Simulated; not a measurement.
## Charge state −1 of V_O in CaO (Fm-3m)

Wanted: the geometry of V_O at charge −1 in CaO (Fm-3m), and the states that it brings. We take a cell of 54 host atoms with 1 O taken out.

Program: an electronic-structure code. Level of theory: plane-wave PAW DFT, r2SCAN; relaxation and single points of a defect supercell at fixed charge in a uniform background. Results are calculated unless marked as measured.

### 1. The structure

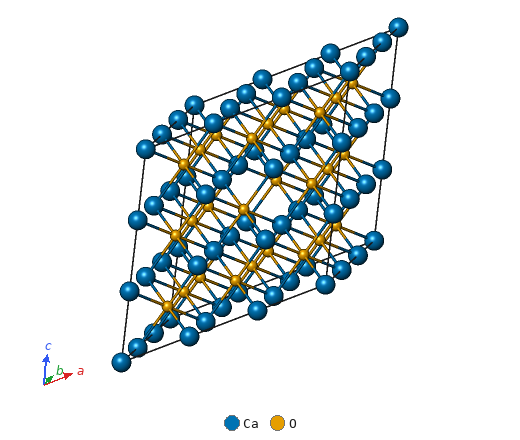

The cell as given, slightly off an axis (calcium blue, oxygen orange). Bonds to atoms that aren't drawn are left out. Some periodic images of atoms are drawn too.

The cell holds 53 atoms: 27 Ca and 26 O. Cell: a = 10.020 Å, b = 10.020 Å, c = 10.020 Å, α = 60.0°, β = 60.0°, γ = 60.0°. It derives from CaO (space group Fm-3m). Nearest the centre at fractional (0.500, 0.500, 0.500): Ca46 at 2.36 Å, Ca50 at 2.36 Å, Ca34 at 2.36 Å, Ca28 at 2.36 Å, Ca44 at 2.36 Å, Ca32 at 2.36 Å, O29 at 3.34 Å, O12 at 3.34 Å. The cell carries charge −1.

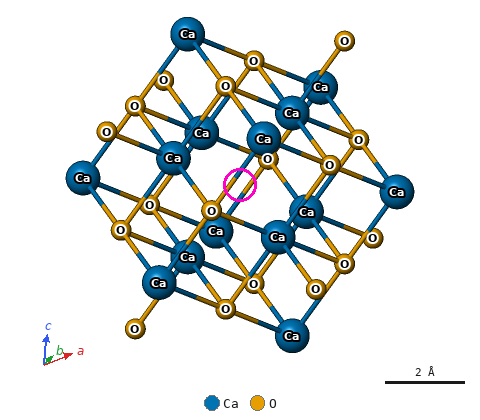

The atoms within 5 Å of the centre. A ring marks the centre wherever it is empty.

Structure file:

```xyz
53
Lattice="0.0000 7.0852 7.0852 7.0852 0.0000 7.0852 7.0852 7.0852 0.0000" Properties=species:S:1:pos:R:3 pbc="T T T"
Ca    0.0000    0.0000    0.0000
O     2.3617    2.3617    2.3617
Ca    2.3617    2.3617    0.0000
O     4.7235    4.7235    2.3617
Ca    4.7235    4.7235    0.0000
O     7.0852    7.0852    2.3617
Ca    2.3617    0.0000    2.3617
O     4.7235    2.3617    4.7235
Ca    4.7235    2.3617    2.3617
O     7.0852    4.7235    4.7235
Ca    7.0852    4.7235    2.3617
O     9.4469    7.0852    4.7235
Ca    4.7235    0.0000    4.7235
O     7.0852    2.3617    7.0852
Ca    7.0852    2.3617    4.7235
O     9.4469    4.7235    7.0852
Ca    9.4469    4.7235    4.7235
O    11.8086    7.0852    7.0852
Ca    0.0000    2.3617    2.3617
O     2.3617    4.7235    4.7235
Ca    2.3617    4.7235    2.3617
O     4.7235    7.0852    4.7235
Ca    4.7235    7.0852    2.3617
O     7.0852    9.4469    4.7235
Ca    2.3617    2.3617    4.7235
O     4.7235    4.7235    7.0852
Ca    4.7235    4.7235    4.7235
Ca    7.0852    7.0852    4.7235
O     9.4469    9.4469    7.0852
Ca    4.7235    2.3617    7.0852
O     7.0852    4.7235    9.4469
Ca    7.0852    4.7235    7.0852
O     9.4469    7.0852    9.4469
Ca    9.4469    7.0852    7.0852
O    11.8086    9.4469    9.4469
Ca    0.0000    4.7235    4.7235
O     2.3617    7.0852    7.0852
Ca    2.3617    7.0852    4.7235
O     4.7235    9.4469    7.0852
Ca    4.7235    9.4469    4.7235
O     7.0852   11.8086    7.0852
Ca    2.3617    4.7235    7.0852
O     4.7235    7.0852    9.4469
Ca    4.7235    7.0852    7.0852
O     7.0852    9.4469    9.4469
Ca    7.0852    9.4469    7.0852
O     9.4469   11.8086    9.4469
Ca    4.7235    4.7235    9.4469
O     7.0852    7.0852   11.8086
Ca    7.0852    7.0852    9.4469
O     9.4469    9.4469   11.8086
Ca    9.4469    9.4469    9.4469
O    11.8086   11.8086   11.8086
```

The host's dielectric constants go in as inputs: 3.85 for the electrons alone, 16.67 with the ions, computed on the host (DFPT, PBEsol, on the r2SCAN cell), and a cell off the functional's own equilibrium shifts the ionic part.

The relaxed host is scaled by −1.5 % along all axes; the dielectric constants are those of the unstrained host.

The cell's shortest repeat is 10.0 Å.

The run is spin-polarised, with the moment locked to 1 μB.

### 2. Relaxation, r2SCAN

Random displacements of about 0.05 Å break the site symmetry at the start, so that the relaxation can reach a distorted minimum if there is one. Forces are taken at one point at (¼, ¼, ¼). The cell holds 1 electron more than the neutral one, with a uniform background that keeps it neutral on the whole. The electron count is odd, so at least one spin is unpaired; this run locks the moment at 1 μB.

qm1_M1.relax/input.yaml

```yaml
crystal:
  lattice:
    - [0.0, 2.361727, 2.361727]
    - [2.361727, 0.0, 2.361727]
    - [2.361727, 2.361727, 0.0]
  atoms:
    - { symbol: Ca, position: [0.0, 0.0, 0.0] }
    - { symbol: O, position: [0.5, 0.5, 0.5] }
  supercell: [3, 3, 3]
  defects: [{ vacancy: 27 }]
total_charge: -1
basis:
  ecutwfc: 500
  xc_grid: 2
hamiltonian:
  xc: r2scan
  pseudopotentials: { kind: paw, paw: { folder: soft_1 } }
kpoints:
  mp_grid: { grid: [1, 1, 1], shift: [0.25, 0.25, 0.25] }
magnetization:
  spin_polarized: true
  initial_magnetization: 1
  spin_locking: { lock_magnetization: hard }
scf:
  occupations: { method: fixed }
  max_iter: 60
output:
  forces: true
  charged_corrections: { epsilon: 3.85, static_epsilon: 16.67 }
relax:
  f_tol: 0.02
  max_steps: 80
  random_displacement: { amplitude: 0.05, seed: 977 }
checkpoint:
  write: "../qm1_M1.relax.run"
  compress: false
  write_wavefunctions: true
  write_every: 100000
```

On the command line:

```sh
> dft run input.yaml --threads 4 --pin off --max-ram 15073MiB --backend cpu --events-out ev --progress --plain --runs-dir out
```

Numbers of over 12 decimals in the logs are rounded to 6 here.

The log of the run:

```text
[... repeated set-up lines and file paths are left out, and long positions are rounded to six places ...]
Warning: This run holds its total moment fixed (magnetization.spin_locking.lock_magnetization: hard) and mixes its density by anderson or broyden (scf.mixing.algorithm, typed or taken by auto). [...]
Engine: dft, aarch64-unknown-linux-gnu
Pseudopotentials: kind: paw
Pseudopotential: Ca, paw, valence charge 10, recommended cutoff 500 eV (meta_gga), soft_1/Ca.paw
Pseudopotential: O, paw, valence charge 6, recommended cutoff 500 eV (meta_gga), soft_1/O.paw
Functional definition: r2SCAN
  parameter k0 = 0.174
  parameter k1 = 0.065
  parameter a1 = 4.9479
  exchange = r2scan_x(k0 = k0, k1 = k1, a1 = a1)
  correlation = r2scan_c
Crystal: 53 atoms, lattice volume = 711.349 Å³
Basis set: ecut = 500 eV, 18149 PW (Γ), exchange–correlation on 150×150×150 points (8 copies of the dense FFT grid, shifted against one another)
Bands: 267, of which v1, the nominal top of the filled ones, is band 214 counted from 1 (213 counted from 0)
Symmetry: 1 space group operations
k-points: 1
Non-local potential: Ca, projectors of the file, l = 0: 3, l = 1: 2, l = 2: 2
Non-local potential: O, projectors of the file, l = 0: 2, l = 1: 2, l = 2: 1
PAW form: soft (Blöchl's): semilocal exchange-correlation on the pseudo side does not see the compensation charge
PAW frozen core: Ca, regenerated for the run's functional (the file was generated under x = pbe(κ = 0.804, μ = 0.219515), c = pbe(β = 0.066725))
PAW frozen core: O, regenerated for the run's functional (the file was generated under x = pbe(κ = 0.804, μ = 0.219515), c = pbe(β = 0.066725))
PAW one-centre angular grid: Ca, 302 points (default); XC on 160 Gauss nodes
PAW one-centre angular grid: O, 302 points (default); XC on 160 Gauss nodes
Initial density: superposition of atomic densities (chi_scale 0.1, normalization cell, long waves kept (reshape's long-wave potential 0.34 eV rms))
Starting moments: Σ|m| = 1 μB on 53 of 53 sites
Initial wavefunctions: pseudopotential atomic-orbital guess
Functional: x = r2scan, c = r2scan; τ floored in thin density (d = 2e-4 eV/Å³)
SCF iter   1: F=—  HF=-64058.425662 eV  |F-HF|=—  |Δ(HF+E_count)|=         —  Δρ=4.65e-2 (↑4.65e-2 ↓4.55e-2)  dr2=5.91e1  dr2_τ=3.32e-1  dr2_m=1.84e-2  M=1.000 μB ∫|m|=1.009 μB  β_m=1.20  ethr=3.10e-3  ⟨swp⟩=10.0  Hψ=2876  notcnv=0  defer=100
preconditioner: auto → Resta (q_TF=auto, 2.506 Å⁻¹)  ε∞=3.1  [insulator: Δε(μ)=0.121 eV  Ē_g=18.426 eV  n_scr=168 (ndim 8)  ℏωp=26.9 eV  f_vac=0.000  ε∞_Penn≈3.1]
spin=Collinear: Resta preconditioning applied to the charge; magnetization (m = ρ↑ − ρ↓) channel mixes plain (no charge-response kernel on spin).
SCF iter   2: F=—  HF=-64051.915150 eV  |F-HF|=—  |Δ(HF+E_count)|=    6.51e0  Δρ=1.86e-2 (↑1.86e-2 ↓1.86e-2)  dr2=1.13e1  dr2_τ=2.27e-1  dr2_m=2.20e-3  M=1.000 μB ∫|m|=1.063 μB  β_m=1.20  ethr=3.10e-3  ⟨swp⟩=6.0  Hψ=1188  notcnv=0  defer=102  κ⁻¹=1.0e0(r=1)
SCF iter   3: F=—  HF=-64051.712296 eV  |F-HF|=—  |Δ(HF+E_count)|=   2.03e-1  Δρ=1.16e-2 (↑1.16e-2 ↓1.16e-2)  dr2=4.45e0  dr2_τ=4.71e-2  dr2_m=4.34e-4  M=1.000 μB ∫|m|=1.113 μB  β_m=1.20  ethr=2.64e-3  ⟨swp⟩=5.0  Hψ=1532  notcnv=0  defer=102  κ⁻¹=3.2e-2(r=2)
SCF iter   4: F=—  HF=-64052.942980 eV  |F-HF|=—  |Δ(HF+E_count)|=    1.23e0  Δρ=4.79e-3 (↑4.79e-3 ↓4.74e-3)  dr2=5.93e-1  dr2_τ=8.53e-3  dr2_m=5.02e-4  M=1.000 μB ∫|m|=1.159 μB  β_m=1.20  ethr=1.04e-3  ⟨swp⟩=4.0  Hψ=1475  notcnv=0  defer=102  κ⁻¹=6.7e-3(r=3)
SCF iter   5: F=—  HF=-64053.102056 eV  |F-HF|=—  |Δ(HF+E_count)|=   1.59e-1  Δρ=2.75e-3 (↑2.73e-3 ↓2.75e-3)  dr2=1.40e-1  dr2_τ=3.05e-3  dr2_m=8.03e-5  M=1.000 μB ∫|m|=1.157 μB  β_m=1.20  ethr=1.39e-4  ⟨swp⟩=5.0  Hψ=1245  notcnv=0  defer=102  κ⁻¹=7.4e-4(r=4)
SCF iter   6: F=—  HF=-64053.138255 eV  |F-HF|=—  |Δ(HF+E_count)|=   3.62e-2  Δρ=6.89e-4 (↑6.56e-4 ↓6.89e-4)  dr2=9.04e-3  dr2_τ=1.99e-4  dr2_m=2.05e-4  M=1.000 μB ∫|m|=1.147 μB  β_m=1.20  ethr=3.29e-5  ⟨swp⟩=4.5  Hψ=778  notcnv=0  defer=103  κ⁻¹=1.2e-4(r=5)
SCF iter   7: F=—  HF=-64053.140492 eV  |F-HF|=—  |Δ(HF+E_count)|=   2.24e-3  Δρ=3.13e-4 (↑3.13e-4 ↓3.08e-4)  dr2=1.94e-3  dr2_τ=5.62e-5  dr2_m=1.89e-5  M=1.000 μB ∫|m|=1.148 μB  β_m=1.20  ethr=2.12e-6  ⟨swp⟩=2.0  Hψ=697  notcnv=0  defer=103  κ⁻¹=3.8e-5(r=6)
SCF iter   8: F=—  HF=-64053.141902 eV  |F-HF|=—  |Δ(HF+E_count)|=   1.41e-3  Δρ=1.69e-4 (↑1.64e-4 ↓1.69e-4)  dr2=3.95e-4  dr2_τ=1.76e-5  dr2_m=8.54e-6  M=1.000 μB ∫|m|=1.146 μB  β_m=1.20  ethr=4.55e-7  ⟨swp⟩=3.0  Hψ=770  notcnv=0  defer=103  κ⁻¹=1.0e-5(r=7)
SCF iter   9: F=—  HF=-64053.142333 eV  |F-HF|=—  |Δ(HF+E_count)|=   4.31e-4  Δρ=8.77e-5 (↑8.77e-5 ↓8.72e-5)  dr2=1.00e-4  dr2_τ=4.26e-6  dr2_m=7.93e-7  M=1.000 μB ∫|m|=1.144 μB  β_m=1.20  ethr=9.24e-8  ⟨swp⟩=2.5  Hψ=868  notcnv=0  defer=103  κ⁻¹=1.1e-6(r=8)
SCF iter  10: F=—  HF=-64053.142428 eV  |F-HF|=—  |Δ(HF+E_count)|=   9.49e-5  Δρ=4.30e-5 (↑4.30e-5 ↓4.20e-5)  dr2=3.05e-5  dr2_τ=8.09e-7  dr2_m=1.46e-7  M=1.000 μB ∫|m|=1.143 μB  β_m=1.20  ethr=2.35e-8  ⟨swp⟩=3.5  Hψ=817  notcnv=0  defer=103  κ⁻¹=1.9e-6(r=8)
SCF iter  11: F=-64053.142444 eV  HF=-64053.142443 eV  |F-HF|=7.39e-7  |Δ(HF+E_count)|=   1.49e-5  Δρ=1.53e-5 (↑1.49e-5 ↓1.53e-5)  dr2=7.02e-6  dr2_τ=5.66e-8  dr2_m=4.04e-8  M=1.000 μB ∫|m|=1.142 μB  ethr=2.34e-9  ⟨swp⟩=6.0  Hψ=1404  notcnv=0
SCF 1 converged in 11 iterations: F = -64053.142444 eV  dr2 = 7.02e-6
  greatest PAW one-centre occupation: 0.995 electrons in one spin orbital (limit 2), on the Ca atom at site 43 (counted from 0), in its partial waves of l = 0
relax step   1: F+E_penalty+E_count = -64053.14244363 eV  Δ(F+E_penalty+E_count) = +0.000e0 eV  max|allowed force component| = 9.887e-1 eV/Å  Δτ_max = 0.0000 Å  (11 SCF iters, dr2 threshold 1.00e-5 eV, accepted)
[... the SCF cycles and remarks between the steps are left out from here to the last step ...]
relax step   2: F+E_penalty+E_count = -64053.31156842 eV  Δ(F+E_penalty+E_count) = -1.691e-1 eV  max|allowed force component| = 1.209e0 eV/Å  Δτ_max = 0.1961 Å  (10 SCF iters, dr2 threshold 6.11e-5 eV, accepted)
relax step   3: F+E_penalty+E_count = -64053.80488805 eV  Δ(F+E_penalty+E_count) = -4.933e-1 eV  max|allowed force component| = 6.328e-2 eV/Å  Δτ_max = 0.1117 Å  (8 SCF iters, dr2 threshold 9.14e-5 eV, accepted)
relax step   4: F+E_penalty+E_count = -64053.80002207 eV  Δ(F+E_penalty+E_count) = +4.866e-3 eV  max|allowed force component| = 8.665e-2 eV/Å  Δτ_max = 0.0150 Å  (11 SCF iters, rejected (line search))
[...]
SCF iter   4: F=—  HF=-64053.808187 eV  |F-HF|=—  |Δ(HF+E_count)|=   2.49e-6  Δρ=5.40e-5 (↑5.29e-5 ↓5.40e-5)  dr2=5.52e-5  dr2_τ=1.49e-6  dr2_m=4.68e-8  M=1.000 μB ∫|m|=1.136 μB  β_m=1.20  ethr=1.08e-7  ⟨swp⟩=2.0  Hψ=808  notcnv=0  defer=96  κ⁻¹=1.2e-3(r=3)
SCF iter   5: F=—  HF=-64053.807410 eV  |F-HF|=—  |Δ(HF+E_count)|=   7.77e-4  Δρ=2.31e-5 (↑2.31e-5 ↓2.30e-5)  dr2=1.06e-5  dr2_τ=2.77e-7  dr2_m=1.11e-8  M=1.000 μB ∫|m|=1.136 μB  β_m=1.20  ethr=1.29e-8  ⟨swp⟩=3.0  Hψ=649  notcnv=0  defer=96  κ⁻¹=1.8e-4(r=4)
SCF iter   6: F=—  HF=-64053.807410 eV  |F-HF|=—  |Δ(HF+E_count)|=   4.74e-7  Δρ=7.58e-6 (↑7.35e-6 ↓7.58e-6)  dr2=1.02e-6  dr2_τ=3.52e-8  dr2_m=9.21e-9  M=1.000 μB ∫|m|=1.136 μB  β_m=1.20  ethr=2.49e-9  ⟨swp⟩=2.0  Hψ=810  notcnv=0  defer=96  κ⁻¹=2.8e-5(r=5)
SCF iter   7: F=—  HF=-64053.807410 eV  |F-HF|=—  |Δ(HF+E_count)|=   3.95e-7  Δρ=4.98e-6 (↑4.93e-6 ↓4.98e-6)  dr2=2.46e-7  dr2_τ=1.09e-8  dr2_m=2.90e-9  M=1.000 μB ∫|m|=1.136 μB  β_m=1.20  ethr=2.39e-10  ⟨swp⟩=2.0  Hψ=596  notcnv=0  defer=96  κ⁻¹=7.0e-6(r=6)
SCF iter   8: F=—  HF=-64053.807411 eV  |F-HF|=—  |Δ(HF+E_count)|=   1.57e-7  Δρ=2.23e-6 (↑2.23e-6 ↓2.22e-6)  dr2=4.93e-8  dr2_τ=1.98e-9  dr2_m=6.97e-10  M=1.000 μB ∫|m|=1.136 μB  β_m=1.20  ethr=2.34e-11  ⟨swp⟩=4.0  Hψ=1398  notcnv=0  κ⁻¹=1.7e-6(r=7)
SCF iter   9: F=-64053.807411 eV  HF=-64053.807411 eV  |F-HF|=5.38e-9  |Δ(HF+E_count)|=   3.37e-8  Δρ=1.00e-6 (↑1.00e-6 ↓9.83e-7)  dr2=1.77e-8  dr2_τ=3.83e-10  dr2_m=8.14e-11  M=1.000 μB ∫|m|=1.136 μB  ethr=1.16e-11  ⟨swp⟩=3.0  Hψ=972  notcnv=0
SCF 5 converged in 9 iterations: F = -64053.807411 eV  dr2 = 1.77e-8
relax step   5: F+E_penalty+E_count = -64053.80741064 eV  Δ(F+E_penalty+E_count) = -2.523e-3 eV  max|allowed force component| = 1.516e-2 eV/Å  Δτ_max = 0.0075 Å  (9 SCF iters, accepted)
NSCF: frozen V_eff on 1 k-points
the band table was solved once a step of the walk had ended and its energy, with any forces and stress, was formed, with the checks that follow a solve (2447 applications of the Hamiltonian). They found nothing against the state; [...]
iter 1 solved again at ethr=4.13e-12 eV; its pass at ethr=3.10e-3 eV (dr2=1.76e-8 eV) is discarded
SCF iter   1: F=—  HF=-64053.807411 eV  |F-HF|=—  |Δ(HF+E_count)|=         —  Δρ=1.00e-6 (↑1.00e-6 ↓9.80e-7)  dr2=1.77e-8  dr2_τ=3.84e-10  dr2_m=8.27e-11  M=1.000 μB ∫|m|=1.136 μB  β_m=1.20  ethr=4.13e-12  ⟨swp⟩=1.0  Hψ=1490  notcnv=0
SCF iter   2: F=-64053.807411 eV  HF=-64053.807411 eV  |F-HF|=3.67e-9  |Δ(HF+E_count)|=   3.65e-9  Δρ=7.46e-7 (↑7.46e-7 ↓7.35e-7)  dr2=1.06e-8  dr2_τ=2.14e-10  dr2_m=2.27e-11  M=1.000 μB ∫|m|=1.136 μB  ethr=4.13e-12  ⟨swp⟩=2.5  Hψ=970  notcnv=0
SCF 6 converged in 2 iterations: F = -64053.807411 eV  dr2 = 1.06e-8
NSCF: frozen V_eff on 1 k-points
the band table was solved once a step of the walk had ended and its energy, with any forces and stress, was formed, with the checks that follow a solve (1738 applications of the Hamiltonian). They found nothing against the state; [...]
SCF converged after 2 iterations
Stability not checked: this state was not tested for a lower state beside it, because the mixer in use, unlike msr1, does not test its closes by its own steps (another_mixer; see scf.mixing.algorithm and scf.lower_state_search)
Magnetization: 1.0000 μB (214.0000 up, 213.0000 down)
Absolute magnetization: 1.1381 μB (∫|ρ↑−ρ↓|, with the PAW one-centre terms)
Spin contamination: 0.0005 ħ² per cell (⟨S²⟩ above its minimum at these occupations)
Per-site moments (μB) at R_I (Å): [(0.013948, 0.970163), (-0.00118945, 0.974053), (0.014554, 0.970751), [... 50 left out ...]
Free energy (F): -64053.807411 eV
Harris-Foulkes:  -64053.807411 eV  (|F-HF|=3.67e-9)
Internal energy: -64053.807411 eV  (E = F + TS)
E sigma→0 (E₀):  -64053.807411 eV
Fermi energy:    12.444073 (↑ 12.444073, ↓ 11.120505) eV
--- Per-component energies (eV) ---
  E_band       = -2832.128241
  E_kinetic    = 11418.292584
  E_local      = -23578.486707  (includes V_loc(G=0)·N_el)
  E_nonlocal   = 3773.109533
  E_hartree    = 7883.646328
  E_xc         = -5353.317494
  E_vxc        = -7619.254684  (∫ρ·V_xc dr)
  E_paw        = -27810.450988  (= ΣΔE_a)
  E_vpaw       = -3057.854902  (= ΣTr[D̂ρ^β])
  E_aug_tail   = 0.007482  (compensation charges beyond the density's cutoff)
  E_vtau       = 464.765583  (kinetic-family band-sum trace: ∫τ·v_τ [+ j·A + Jᵃ·Aᵃ] dr)
  E_ewald      = -30379.819710
  E_core_change = -6.788439  (= ΣΔE_core)
  E_smearing   = -0.000000  (= −TS)
  E_closure    = 0.000000  (closes the sum)
  E_deformation_potential = -20.076680  (in the stress; not in F)
  Σ components = -64053.807411   (vs F -64053.807411, Δ=0.00e0)
--- Forces (eV/Å), atoms counted from 1 ---
  atom   1  Ca    -0.00655854    -0.01000929     0.00389229
  atom   2  O     -0.00730861     0.00528233    -0.00700218
  [... 9 atoms left out ...]
  atom  12  O      0.00126641     0.00197884    -0.00389600
  [... 3 atoms left out ...]
  atom  16  O     -0.00021211    -0.00373709     0.01103519
  [... 11 atoms left out ...]
  atom  28  Ca     0.00188451    -0.00738560    -0.00077981
  atom  29  O     -0.00371379     0.00584500    -0.00002643
  [... 1 atom left out ...]
  atom  31  O     -0.00085471    -0.00387656     0.01125742
  atom  32  Ca    -0.00385367     0.00696606    -0.00750515
  [... 1 atom left out ...]
  atom  34  Ca    -0.00762491    -0.01079334    -0.00695494
  [... 9 atoms left out ...]
  atom  44  Ca     0.01385128    -0.00546268     0.00119187
  [... 1 atom left out ...]
  atom  46  Ca    -0.01553869    -0.00131578     0.00276615
  [... 3 atoms left out ...]
  atom  50  Ca    -0.00990265     0.00561968    -0.00901087
  [... 3 atoms left out ...]
  max |Σ_I F_I| component: 6.94e-2 eV/Å
--- Charged-cell corrections in eV (Makov–Payne, q = -1.000 e, ε = 16.670) ---
  F (periodic)     = -64053.807411  (uncorrected; the corrections below are reported, never added to it)
  E_corr1          = +0.139743  (monopole, q²α_M/2εL)
  F Makov-Payne    = -64053.667667  (F + E_corr1; no measured alignment; for a localised charge, not one spread in a band: unchecked)
  no potential alignment in this run, which stands beside a crystal: run the host's input off dft write-host-input, and read the two finished runs by dft place-levels (neither reads a slab, a wire or a sheet, whose cell leaves a vacuum)
--- Band table (eV) ---
  k-point 0 ↑: bands = ["-30.9943", "-30.9386", "-30.9309", "-30.9232", [... 259 left out ...] "16.4270", "16.4522", "16.5151", "16.5230"]
  k-point 0 ↓: bands = ["-30.9728", "-30.9173", "-30.9085", "-30.9007", [... 259 left out ...] "16.4639", "16.4963", "16.5563", "16.5590"]
--- Relaxed structure (5 steps of the walk, 4 accepted, 0 SCFs on fresh bases) ---
  F+E_penalty+E_count = -64053.80741064 eV   max|allowed force component| = 1.516e-2 eV/Å
  atoms:
    - { symbol: Ca, position: [0.000408, -0.000754, -8.895925005947351e-5] }
    - { symbol: O, position: [0.166824, 0.166709, 0.165931] }
    [... 9 atoms left out ...]
    - { symbol: O, position: [0.166457, 0.499597, 0.833482] }
    [... 3 atoms left out ...]
    - { symbol: O, position: [0.166175, 0.833169, 0.500027] }
    [... 11 atoms left out ...]
    - { symbol: Ca, position: [0.330506, 0.329884, 0.669057] }
    - { symbol: O, position: [0.500554, 0.499769, 0.833488] }
    [... 1 atom left out ...]
    - { symbol: O, position: [0.500408, 0.833451, 0.165638] }
    - { symbol: Ca, position: [0.330513, 0.669748, 0.329117] }
    [... 1 atom left out ...]
    - { symbol: Ca, position: [0.330749, 0.669175, 0.669846] }
    [... 9 atoms left out ...]
    - { symbol: Ca, position: [0.669949, 0.329266, 0.330280] }
    [... 1 atom left out ...]
    - { symbol: Ca, position: [0.670386, 0.330023, 0.669423] }
    [... 3 atoms left out ...]
    - { symbol: Ca, position: [0.669861, 0.670071, 0.329879] }
    [... 3 atoms left out ...]
```

Run time: 3.7 min. Hardware: 4 threads of Arm Neoverse V2, shared host; peak memory 3 GiB.

Relaxation path:

| step | energy less that of the first step (eV) | largest force component (eV/Å) |
| --- | --- | --- |
| 1 | 0.0000 | 0.9887 |
| 2 | -0.1691 | 1.2090 |
| 3 | -0.6624 | 0.0633 |
| 4 | -0.6576 | 0.0867 |
| 5 | -0.6650 | 0.0152 |

Relaxation step 4 was tried and not accepted.

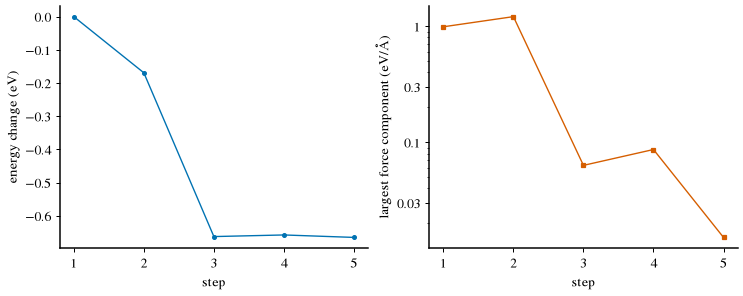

Energy and largest force along the relaxation.

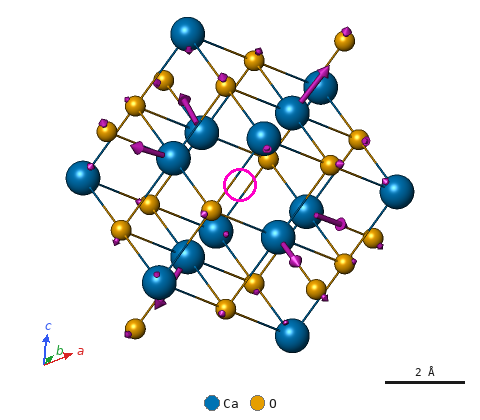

Displacements in the relaxation from the typed sites near the centre, exaggerated, the mean shift taken out; the longest in the cell stands for 0.05 Å. A ring marks the centre wherever it is empty.

The atoms that moved most (Å, from the sites as typed, ahead of the random displacement, the mean shift of all atoms taken out):

```csv
atom,dx,dy,dz,length
Ca32,-0.003,-0.049,0.002,0.049
Ca50,0.005,-0.001,0.047,0.048
Ca46,0.002,0.046,0.003,0.047
Ca34,0.046,0.005,0.000,0.046
Ca44,-0.045,0.002,-0.005,0.045
Ca28,-0.002,-0.002,-0.044,0.044
O41,-0.002,0.009,-0.006,0.011
O24,0.000,0.007,-0.009,0.011
```

The largest force component ends at 0.0152 eV/Å, within the tolerance of 0.02 eV/Å. The energy fell by 0.66 eV, counted from the randomly displaced start.

The atoms nearest to the centre after the run:

| atom | distance (Å) |
| --- | --- |
| Ca34 | 2.402 |
| Ca28 | 2.406 |
| Ca46 | 2.408 |
| Ca50 | 2.408 |
| Ca32 | 2.412 |
| Ca44 | 2.412 |
| O33 | 3.339 |
| O16 | 3.342 |
| O12 | 3.342 |
| O29 | 3.343 |
| O31 | 3.346 |
| O45 | 3.346 |
| O10 | 3.346 |
| O43 | 3.346 |
| O26 | 3.349 |
| O24 | 3.351 |

[end of part 1 of 2]

[Logs are printed without paths, hosts, clocks, repeated set-up lines and the standing remarks that a program may print on its own settings, such as how far it seeks lower states.]

[Hosts, paths, dates, database ids (printed as entryN), source tags and the programs' standing remarks are cut or masked in the printed files.]

[A defect's name tells the site on which it was built; relaxed atoms can leave that site.]

[For some hosts the program warned that the k-mesh of the response run may be too coarse for force constants and the static dielectric constant; such warnings are not shown here.]
